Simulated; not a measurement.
# FeS2 (Marcasite): converging the G0W0 gap, part 2 of 2

Aim: see how the G0W0 gap of FeS2 (Marcasite) on PBE moves with empty bands and screening cutoff, and what each rung costs.

G0W0 on PBE, plane waves, PAW. Known limits of the many-body steps: not at the basis limit; no spin polarisation; d states lean on the start; coarse k mesh.

So far. Step 4 (638 empty bands, screening to 230 eV): Against the run with 4×4×6 mesh, 296 empty bands, screening to 138 eV, the gap moves by −0.05 eV. Step 5 (Changing the k mesh: 4×2×4 mesh, 296 empty bands …): Against the run with 4×4×6 mesh, 296 empty bands, screening to 138 eV, the gap moves by −0.014 eV. A band edge is found at another k point on this mesh.

The database entry behind the starting cell differs from later determinations by our own check (an axis about 0.6 % short against later determinations), so it need not match the best structure at ambient conditions.

In doubt: one-shot GW on d or f shells is unsure (steps 2, 3, 4, 5, 6, 7), so the values of those runs are not to be relied on.

## Step 6: Changing the frequency model: 4×4×6 mesh, 638 empty bands, screening to 230 eV, plasmon pole

A plasmon pole stands in for the full frequency dependence of the screening; this run shows what that costs in accuracy. Bands and cutoff differ from the step before, so it is read against an earlier run that matches them.

File input.yaml:

```yaml
crystal:
  lattice:
    - [4.44, 0.0, 0.0]
    - [0.0, 5.39, 0.0]
    - [0.0, 0.0, 3.37]
  atoms:
    - { symbol: Fe, position: [0.0, 0.0, 0.0] }
    - { symbol: Fe, position: [0.5, 0.5, 0.5] }
    - { symbol: S, position: [0.203, 0.375, 0.0] }
    - { symbol: S, position: [0.297, 0.875, 0.5] }
    - { symbol: S, position: [0.797, 0.625, 0.0] }
    - { symbol: S, position: [0.703, 0.125, 0.5] }
kpoints:
  mp_grid: { grid: [4, 4, 6] }
hamiltonian:
  xc: pbe
scf:
  occupations: { method: fixed }
gw:
  n_empty_bands: 638
  ecut_chi: 230.0
  qp_bands: [v2, c2]
  qp_kpoints: band_edges
  screening: { model: godby_needs }
```

Command:

```sh
> dft run input.yaml --threads 3 --pin off --max-ram 92160MiB --backend cuda --events-out ev --progress --plain --runs-dir out --devices 1 --max-vram 13GiB  # rebuilt from the run's record
```

Numbers of over 12 decimals in the logs are rounded to 6 here.

The program printed:

```text
GPUs: using 1 of 1 available (devices: 1).
[...]
GPU FFT provider: cuFFT
GPU libraries: cuBLAS 13.8.2, cuFFT 12.4.0, cuSOLVER 12.3.4
Crystal: 6 atoms, lattice volume = 80.649 Å³
Basis set: ecut = 420 eV, 1587 PW (Γ)
Bands: 34, of which v1, the nominal top of the filled ones, is band 28 counted from 1 (27 counted from 0)
Symmetry: 8 space group operations
[...]
k-points: 36 of 96
[...]
1    30     14.2248   -24.5810    -4.1373   -29.6184  0.7193    15.1280    15.1250  root
[...]
35    27     12.3421   -36.1693     6.7687   -30.1644  0.7054    13.1018    13.1059  root
    35    28     12.3421   -36.1693     6.7687   -30.1644  0.7054    13.1018    13.1059  root
    35    29     14.2805   -15.4721    -3.6760   -19.4299  0.7667    14.5625    14.5622  root
    35    30     14.2805   -15.4721    -3.6760   -19.4299  0.7667    14.5625    14.5622  root
[key lines of the parts left out:]
SCF converged after 8 iterations
Free energy (F): -12572.406129 eV
Fermi energy:    12.659727 eV
```

Elapsed: 3.5 min, on 1 × NVIDIA H100 80GB HBM3 (shared by 6 runs) with 3 threads of AMD EPYC 7R13 (Zen 3), shared host; peak memory 5.5 GiB.

This step gave:

```yaml
bands_summed: 666
plasmon_pole_fit_frequency: 30.94 eV
rpa_eps_infinity_on_this_mesh_eigenvalues: 18.00, 19.92, 20.76
plane_waves_in_the_screening_matrix: 631
g0w0_gap_on_the_mesh: 0.5396 eV
k_of_the_valence_top: 0, 0, 0.3333
k_of_the_conduction_bottom: 0, 0, 0
starting_gap_on_the_mesh: 0.9165 eV
least_direct_g0w0_gap_on_the_computed_points: 0.9249 eV
```

Against the run with 4×4×6 mesh, 638 empty bands, screening to 230 eV, the gap moves by −0.17 eV.

## Step 7: Changing the files and raising the bands: 4×4×6 mesh, 946 empty bands, screening to 299 eV, hard PAW files

Other atomic data (hard PAW) test the pseudisation: the cutoff goes from 420 to 844 eV, with the same valence electrons. Bands and screening cutoff change too, so the step is no clean test of the files.

Edit input.yaml of step 6 so:

```diff
@@ -16,2 +16,3 @@
   xc: pbe
+  pseudopotentials: { kind: paw, source: dft }
 scf:
@@ -19,6 +20,6 @@
 gw:
-  n_empty_bands: 638
-  ecut_chi: 230.0
+  n_empty_bands: 946
+  ecut_chi: 299.0
   qp_bands: [v2, c2]
   qp_kpoints: band_edges
-  screening: { model: godby_needs }
+  screening: { model: contour_deformation }
```

The program printed:

```text
GPUs: using 1 of 1 available (devices: 1).
[...]
GPU FFT provider: cuFFT
GPU libraries: cuBLAS 13.8.2, cuFFT 12.4.0, cuSOLVER 12.3.4
Crystal: 6 atoms, lattice volume = 80.649 Å³
Basis set: ecut = 844 eV, 4467 PW (Γ)
Bands: 34, of which v1, the nominal top of the filled ones, is band 28 counted from 1 (27 counted from 0)
Symmetry: 8 space group operations
[...]
k-points: 36 of 96
[...]
1    30     14.3680   -24.5840    -4.5904   -29.6135  0.6616    14.8123    14.8071  root
[...]
35    27     12.4851   -36.1686     6.3540   -30.1584  0.6234    12.8243    12.8289  root
    35    28     12.4851   -36.1686     6.3540   -30.1584  0.6234    12.8243    12.8289  root
    35    29     14.4248   -15.4774    -3.8666   -19.4341  0.7233    14.5150    14.5148  root
    35    30     14.4248   -15.4774    -3.8666   -19.4341  0.7233    14.5150    14.5148  root
[key lines of the parts left out:]
SCF converged after 12 iterations
Free energy (F): -12576.964354 eV
Fermi energy:    12.802999 eV
```

Run time: 8.1 min. Hardware: 1 × NVIDIA H100 80GB HBM3 (shared by 6 runs) with 3 threads; peak memory 8.9 GiB; 15 min of CPU time.

Numbers from this step:

| Item | Value |
| --- | --- |
| bands summed | 974 |
| RPA ε∞ on this mesh (eigenvalues) | 18.00, 19.93, 20.76 |
| plane waves in the screening matrix | 943 |
| G0W0 gap on the mesh | 0.8665 eV |
| k of the valence top | 0, 0, 0.3333 |
| k of the conduction bottom | 0, 0, 0 |
| starting gap on the mesh | 0.9155 eV |
| least direct G0W0 gap on the computed points | 1.206 eV |

Against the run with 4×4×6 mesh, 638 empty bands, screening to 230 eV, the gap moves by +0.16 eV.

## Step 8: Side by side

Times are wall times on 1 × NVIDIA H100 80GB HBM3 (shared by 6 runs) with 3 threads of AMD EPYC 7R13 (Zen 3), shared host, good to a factor of about two.

```tsv
mesh	files	frequency	bands summed	cutoff (eV)	start (eV)	G0W0 (eV)	time	host memory (GiB)
4×4×6	default PAW	contour deformation	132	69	0.916	0.981	27 s	1.3
4×4×6	default PAW	contour deformation	324	138	0.916	0.763	58 s	1.9
4×4×6	default PAW	contour deformation	666	230	0.916	0.708	3.3 min	4.2
4×2×4	default PAW	contour deformation	324	138	0.899	0.749	25 s	1.5
4×4×6	default PAW	plasmon pole	666	230	0.916	0.540	3.5 min	5.5
4×4×6	hard PAW	contour deformation	974	299	0.915	0.867	8.1 min	8.9
```

The parts of the quasiparticle energy at the two band edges (eV; QP = start + Σx + Σc − Vxc):

```tsv
run	edge	start	Σx	Σc	Vxc	Z	QP
132 bands	valence top	12.66	-30.88	4.57	-26.99	0.68	13.34
132 bands	conduction bottom	13.86	-11.95	-3.31	-15.71	0.76	14.33
324 bands	valence top	12.60	-34.93	6.14	-29.38	0.65	13.19
324 bands	conduction bottom	13.86	-11.95	-3.68	-15.71	0.75	13.95
666 bands	valence top	12.60	-34.93	6.03	-29.38	0.64	13.08
666 bands	conduction bottom	13.86	-11.95	-3.84	-15.71	0.75	13.79
```

 Where G0W0 reorders the edges (132 bands, 324 bands and 666 bands), the two states listed lie further apart at the start than the starting gap.

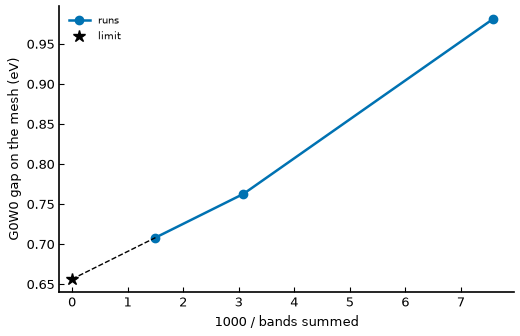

The gap against one over the number of bands; the dashed line carries the two highest rungs to the limit.

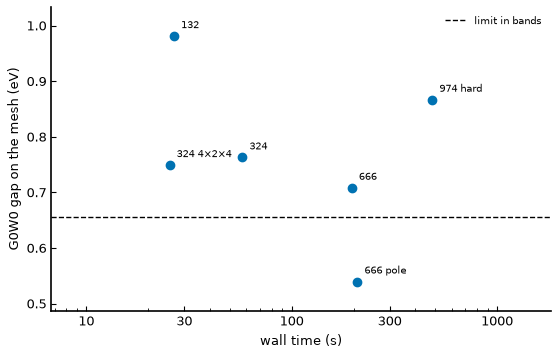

Result against wall time.

## Step 9: Outcome

- 132 bands, 69 eV: 0.981 eV
- 324 bands, 138 eV: 0.763 eV
- 666 bands, 230 eV: 0.708 eV
- estimated limit in bands and cutoff: 0.66 eV
- mesh and start: 4×4×6, PBE

A line in one over the bands through the two highest rungs gives 0.66 eV, −0.05 eV from the top rung; the pair below can't check it, so it is rough. The rungs stand 0.32 eV (132 bands), 0.11 eV (324 bands) and 0.05 eV (666 bands) from it. From 132 to 666 bands the gap moves by −0.27 eV while the time grows 7.3-fold. On the 4×2×4 mesh in place of 4×4×6 the gap differs by −0.01 eV, of which −0.02 eV is already in the start. The plasmon-pole model gives −0.17 eV against contour deformation, 81 % of the correction (the least direct gap moves by −0.13 eV), and saved no time in this program. With hard PAW files and 974 bands the gap is 0.87 eV; the line for the default PAW files gives 0.69 eV at that count, a difference of +0.17 eV that holds the line's own error too. The cheapest rung within 0.1 eV of this estimate is that with 666 bands (3.3 min). The 4×4×6 mesh misses a band edge: over a band path and its finer mesh (run apart) the PBE gap is 0.82 eV, so the G0W0 gap over the zone may lie about 0.09 eV below its value on the mesh. The 4×4×6 mesh is coarse for this cell (its supercell is 18 Å along the shortest edge). The RPA ε∞ on it, from the PBE start, is 18.00, 19.92 and 20.76; such meshes misread the long-range screening, most where the gap is narrow. The runs have no spin polarisation. For a closed low-spin shell that is the natural state; where a d or f shell is open it is a constraint, and the gap is then not the crystal's own. With d states at the gap, one-shot GW leans hard on its start.

[Paths, hosts, dates, memory and timing lines, banners, echoed tables and standing remarks are left out of the program output.]

[Logs are printed without paths, hosts, clocks, repeated set-up lines and the standing remarks that a program may print on its own settings, such as how far it seeks lower states.]

[Runs of the session that timed out or met a known fault of the program may be left out.]

[Cells called generated may have been cut or substituted from an entry of the Crystallography Open Database or the Materials Project.]

[Hosts, paths, dates, database ids (printed as entryN), source tags and the programs' standing remarks are cut or masked in the printed files.]
